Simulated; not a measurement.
Mg₃Zn: single-point calculation

Mg₃Zn (Pm, 4 atoms in the cell), computed with DFT r2SCAN, scalar-relativistic, plane waves, PAW, no spin polarisation.

The structure derives from a Materials Project entry. Figures and captions count atoms from 1; the log counts them from 0 in places.

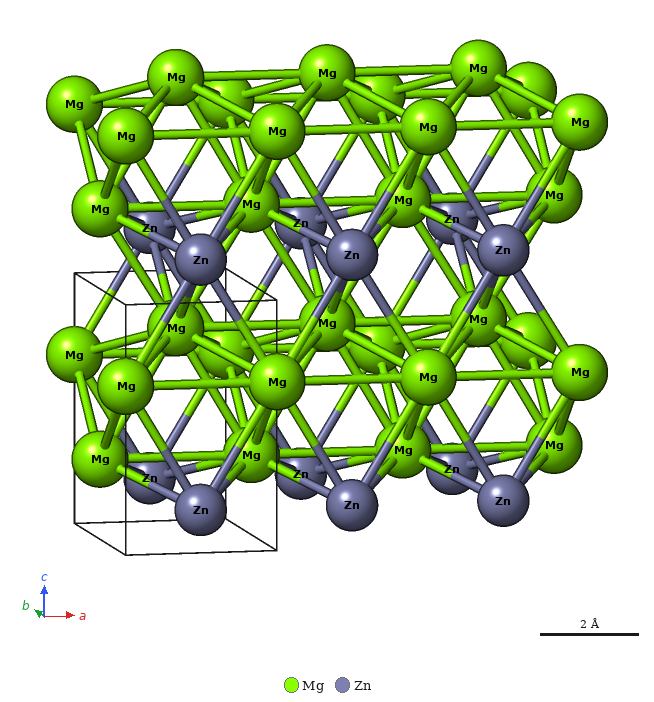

Figure 1. The structure (ball-and-stick view of the cell of the calculation, repeated 3 × 1 × 2, seen slightly off an axis).

### Input file
```yaml
crystal:
  lattice:
    - [3.17061955, 0.0, 0.0]
    - [0.0, 4.83557625, 0.0]
    - [0.0, 0.0, 5.17115741]
  atoms:
    - { symbol: Mg, position: [0.0, 0.0, 0.67435064] }
    - { symbol: Mg, position: [0.0, 0.5, 0.32010147] }
    - { symbol: Mg, position: [0.5, 0.5, 0.83541167] }
    - { symbol: Zn, position: [0.5, 0.0103400293, 0.17013621] }
basis:
  ecutwfc: 500
  fft_grid_basis: typed
kpoints:
  mp_grid: { grid: [10, 8, 8] }
hamiltonian:
  xc: r2scan
  pseudopotentials: { kind: paw }
scf:
  occupations: { method: gaussian, width: 0.05 }
output:
  forces: true
  stress: true
  eigenvalues: true
  bader: true
  write_density: true
  volumetric_format: npy
```

Launch command:
```bash
dft run input.yaml --threads 1 --pin off --max-ram 2560MiB --backend cpu --events-out ev --progress --plain --runs-dir out
```

### Output
```
Engine: dft, aarch64-unknown-linux-gnu
Pseudopotentials: kind: paw
Pseudopotential: Mg, paw, valence charge 10, recommended cutoff 500 eV (meta_gga), Mg.paw
Pseudopotential: Zn, paw, valence charge 12, recommended cutoff 500 eV (meta_gga), Zn.paw
Functional definition: r2SCAN
  parameter k0 = 0.174
  parameter k1 = 0.065
  parameter a1 = 4.9479
  exchange = r2scan_x(k0 = k0, k1 = k1, a1 = a1)
  correlation = r2scan_c
Crystal: 4 atoms, lattice volume = 79.283 Å³
Basis set: ecut = 500 eV, 2025 PW (Γ), exchange–correlation on 96×144×160 points (64 copies of the dense FFT grid, shifted against one another)
Bands: 26, of which v1, the nominal top of the filled ones, is band 21 counted from 1 (20 counted from 0)
Symmetry: 2 space group operations
Space group: Pm (ITA 6), of the structure as read, at distance tolerance 4.3e-5 Å
k-points: 204 of 640 (time reversal used)
Non-local potential: Mg, projectors of the file, l = 0: 3, l = 1: 2, l = 2: 1
Non-local potential: Zn, projectors of the file, l = 0: 2, l = 1: 2, l = 2: 3, l = 3: 1
PAW form: soft (Blöchl's): semilocal exchange-correlation on the pseudo side does not see the compensation charge
PAW frozen core: Mg, regenerated for the run's functional (the file was generated under x = pbe(κ = 0.804, μ = 0.2195149727645171), c = pbe(β = 0.06672455060314922))
PAW frozen core: Zn, regenerated for the run's functional (the file was generated under x = pbe(κ = 0.804, μ = 0.2195149727645171), c = pbe(β = 0.06672455060314922))
PAW one-centre angular grid: Mg, 302 points (default); XC on 224 Gauss nodes
PAW one-centre angular grid: Zn, 590 points (default); XC on 261 of its mesh's 2673 points in the sphere
Initial density: superposition of atomic densities (neutral atoms: chi_scale 0, normalization atom), corrected by the library's trained network
Initial wavefunctions: pseudopotential atomic-orbital guess
Functional: x = r2scan, c = r2scan; τ floored in thin density (d = 2e-4 eV/Å³)
SCF iter   1: F=—  HF=-9104.874757 eV  |F-HF|=—  |Δ(HF+E_count)|=         —  Δρ=1.22e-2  dr2=8.34e-2  dr2_τ=2.02e-3  ethr=1.77e-3  ⟨swp⟩=6.2  Hψ=24068  notcnv=0
preconditioner: auto → Kerker (q_TF=auto, 2.454 Å⁻¹)  [metal: Δε(μ)=0.006 eV  Ē_g=9.175 eV  σ=0.050 eV  W_gap=0.07  n_scr=20 (ndim 8)  ℏωp=17.7 eV  f_vac=0.000  D(μ)=1.00/eV (n_scr^D=4)]
SCF iter   2: F=—  HF=-9104.877341 eV  |F-HF|=—  |Δ(HF+E_count)|=   2.58e-3  Δρ=3.47e-3  dr2=1.30e-2  dr2_τ=2.79e-4  ethr=1.99e-4  ⟨swp⟩=2.3  Hψ=10414  notcnv=0  defer=171
SCF iter   3: F=—  HF=-9104.874273 eV  |F-HF|=—  |Δ(HF+E_count)|=   3.07e-3  Δρ=2.85e-3  dr2=1.08e-2  dr2_τ=5.70e-5  ethr=3.08e-5  ⟨swp⟩=2.0  Hψ=7797  notcnv=0  defer=171
SCF iter   4: F=—  HF=-9104.872631 eV  |F-HF|=—  |Δ(HF+E_count)|=   1.64e-3  Δρ=8.57e-4  dr2=1.84e-3  dr2_τ=6.30e-6  ethr=2.58e-5  ⟨swp⟩=2.1  Hψ=7420  notcnv=0  defer=171
SCF iter   5: F=—  HF=-9104.872291 eV  |F-HF|=—  |Δ(HF+E_count)|=   3.40e-4  Δρ=3.44e-4  dr2=1.11e-4  dr2_τ=2.72e-7  ethr=4.38e-6  ⟨swp⟩=2.0  Hψ=7457  notcnv=0  defer=170
SCF iter   6: F=—  HF=-9104.872262 eV  |F-HF|=—  |Δ(HF+E_count)|=   2.89e-5  Δρ=6.57e-5  dr2=2.68e-6  dr2_τ=4.42e-8  ethr=2.64e-7  ⟨swp⟩=1.9  Hψ=6863  notcnv=0  defer=170
SCF iter   7: F=—  HF=-9104.872265 eV  |F-HF|=—  |Δ(HF+E_count)|=   2.72e-6  Δρ=2.47e-5  dr2=3.15e-7  dr2_τ=5.32e-9  ethr=6.38e-9  ⟨swp⟩=2.0  Hψ=7026  notcnv=0  defer=170
SCF iter   8: F=-9104.872265 eV  HF=-9104.872265 eV  |F-HF|=1.88e-9  |Δ(HF+E_count)|=   7.83e-8  Δρ=5.94e-6  dr2=3.48e-8  dr2_τ=2.21e-10  ethr=2.38e-10  ⟨swp⟩=7.9  Hψ=26741  notcnv=0
SCF 1 converged in 8 iterations: F = -9104.872265 eV  dr2 = 3.48e-8
  greatest PAW one-centre occupation: 1.000 electrons in one spin orbital (limit 2), on the Mg atom at site 2 (counted from 0), in its partial waves of l = 0
```

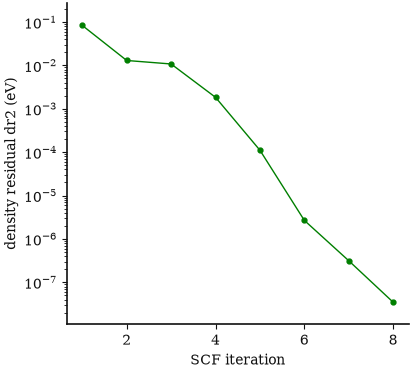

Figure 2. Convergence of the self-consistent field: density residual dr2 against the SCF iteration. The residual falls at every step.

```
SCF converged after 8 iterations
Free energy (F): -9104.872265 eV
Harris-Foulkes:  -9104.872265 eV  (|F-HF|=1.88e-9)
Internal energy: -9104.870833 eV  (E = F + TS)
E sigma→0 (E₀):  -9104.871549 eV
Entropy (-TS):   -0.001432 eV (-0.358 meV/atom)
Fermi energy:    7.054196 eV
--- Per-component energies (eV) ---
  E_band       = -1069.453732
  E_kinetic    = 354.311009
  E_local      = -6421.716541  (includes V_loc(G=0)·N_el)
  E_nonlocal   = 900.474116
  E_hartree    = 2394.594553
  E_xc         = -204.232280
  E_vxc        = -170.787403  (∫ρ·V_xc dr)
  E_paw        = -2733.897578  (= ΣΔE_a)
  E_vpaw       = -531.927396  (= ΣTr[D̂ρ^β])
  E_aug_tail   = -0.000056  (compensation charges beyond the density's cutoff)
  E_vtau       = 10.995015  (kinetic-family band-sum trace: ∫τ·v_τ [+ j·A + Jᵃ·Aᵃ] dr)
  E_ewald      = -3394.142813
  E_core_change = -0.261243  (= ΣΔE_core)
  E_smearing   = -0.001432  (= −TS)
  E_closure    = -0.000000  (closes the sum)
  Σ components = -9104.872265   (vs F -9104.872265, Δ=0.00e0)
--- Forces (eV/Å), atoms counted from 1 ---
  atom   1  Mg     0.00000000    -0.00025229     0.00549632
  atom   2  Mg     0.00000000     0.08291894    -0.00228970
  atom   3  Mg     0.00000000     0.03951995    -0.00637093
  atom   4  Zn     0.00000000    -0.12218214     0.00317222
  max |Σ_I F_I| component: 7.91e-6 eV/Å
--- Stress (GPa, compression-positive) ---
        0.205451       0.000000       0.000000
        0.000000       0.168747      -0.017180
        0.000000      -0.017180       0.306000
  P = ⅓ Tr σ = 0.2267 GPa (2.267 kbar)
--- Band table (eV; the first three rows and the last of 204) ---
  k-point 0: bands = ["-71.9132", "-71.8794", "-71.7261", "-37.0259", "-37.0078", "-36.9989", "-36.9877", "-36.9716", "-36.9668", "-36.8266", "-36.8240", "-36.8126", "-1.3039", "-0.5047", "-0.4382", "-0.3614", "-0.2375", "-0.2355", "4.5035", "4.7751", "5.1335", "6.4287", "10.4287", "11.3956", "11.5332", "12.0585"]
  k-point 1: bands = ["-71.9132", "-71.8794", "-71.7261", "-37.0258", "-37.0078", "-36.9989", "-36.9873", "-36.9716", "-36.9667", "-36.8270", "-36.8240", "-36.8127", "-1.2136", "-0.5040", "-0.4337", "-0.3637", "-0.2375", "-0.2355", "3.3418", "5.2192", "5.8435", "6.7453", "9.5502", "10.5495", "12.5615", "13.0142"]
  k-point 2: bands = ["-71.9132", "-71.8794", "-71.7261", "-37.0258", "-37.0076", "-36.9989", "-36.9864", "-36.9717", "-36.9666", "-36.8280", "-36.8241", "-36.8128", "-0.9530", "-0.5012", "-0.4153", "-0.3692", "-0.2375", "-0.2357", "2.1819", "5.4911", "6.4148", "7.8517", "8.4530", "9.7329", "14.0234", "14.1559"]
  k-point 203: bands = ["-71.9121", "-71.8783", "-71.7251", "-37.0238", "-37.0192", "-37.0066", "-36.9875", "-36.9831", "-36.9697", "-36.8301", "-36.8263", "-36.8232", "-0.4827", "-0.4728", "-0.3466", "-0.3223", "-0.1885", "4.7232", "5.4193", "5.4410", "5.5570", "5.6152", "6.8107", "7.1685", "7.2117", "16.0002"]
--- Bader charges: 4 sites ---
  site symbol  charge [e]  shift [e] shared [e]
     0     Mg      1.2882     0.0004     1.0821
     1     Mg      1.3175     0.0005     1.1402
     2     Mg      1.1249     0.0006     0.2491
     3     Zn     -2.4410     0.0000    -2.4714
  maxima off the nuclei: 1, with 1.2896 electrons
  on the straight line to a nucleus their density falls by 2.6e-2 of itself; PAW files or a low cutoff
  can make one that falls by little (a run on other files and one at a higher cutoff tell): if they did, read the shared
  charge, to which what the maxima have on the atom's side is counted
  estimated error of the sums over rays = 6.9e-4 e
```

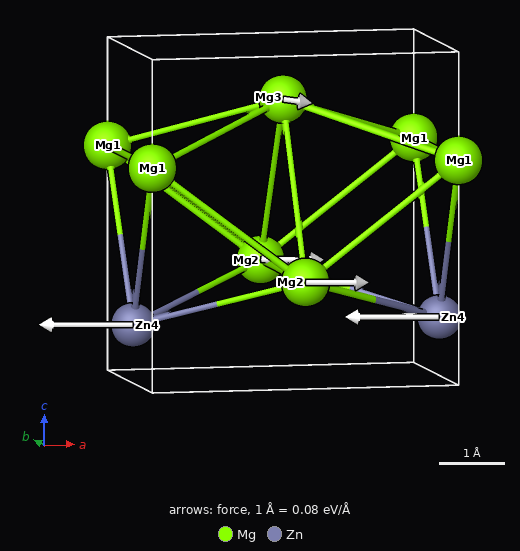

Figure 3. Forces on the atoms as white arrows (ball-and-stick view of the cell of the calculation, set on other vectors, seen slightly off an axis; atoms are numbered from 1 in the order of the input); the smallest are left out. The largest act on Zn4 (0.12 eV/Å); Mg2 (0.08 eV/Å); Mg3 (0.04 eV/Å). The geometry is not a stationary point of this energy.

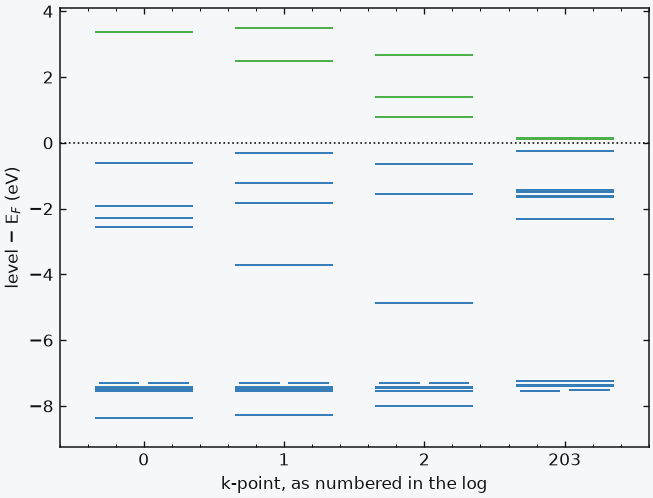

Figure 4. Kohn–Sham levels near the Fermi level (dotted) at the few k-points that the log prints; levels within 0.02 eV of each other stand side by side. The system is metallic on the full mesh.

### Summary

| quantity | value |
| --- | --- |
| outcome | converged |
| space group (tolerance 0.01 Å) | Pm (6) |
| electrons treated | 42 |
| free energy | −9104.8723 eV |
| Fermi energy | 7.054 eV |
| gap on the k-point mesh | none (metallic) |
| pressure | 0.23 GPa |
| largest force (length of the vector) | 0.122 eV/Å |
| hardware | 1 thread of Arm Neoverse N1, 98 GiB of memory available, shared host |
| wall time | 3.7 min |
| peak memory | 0.69 GiB |
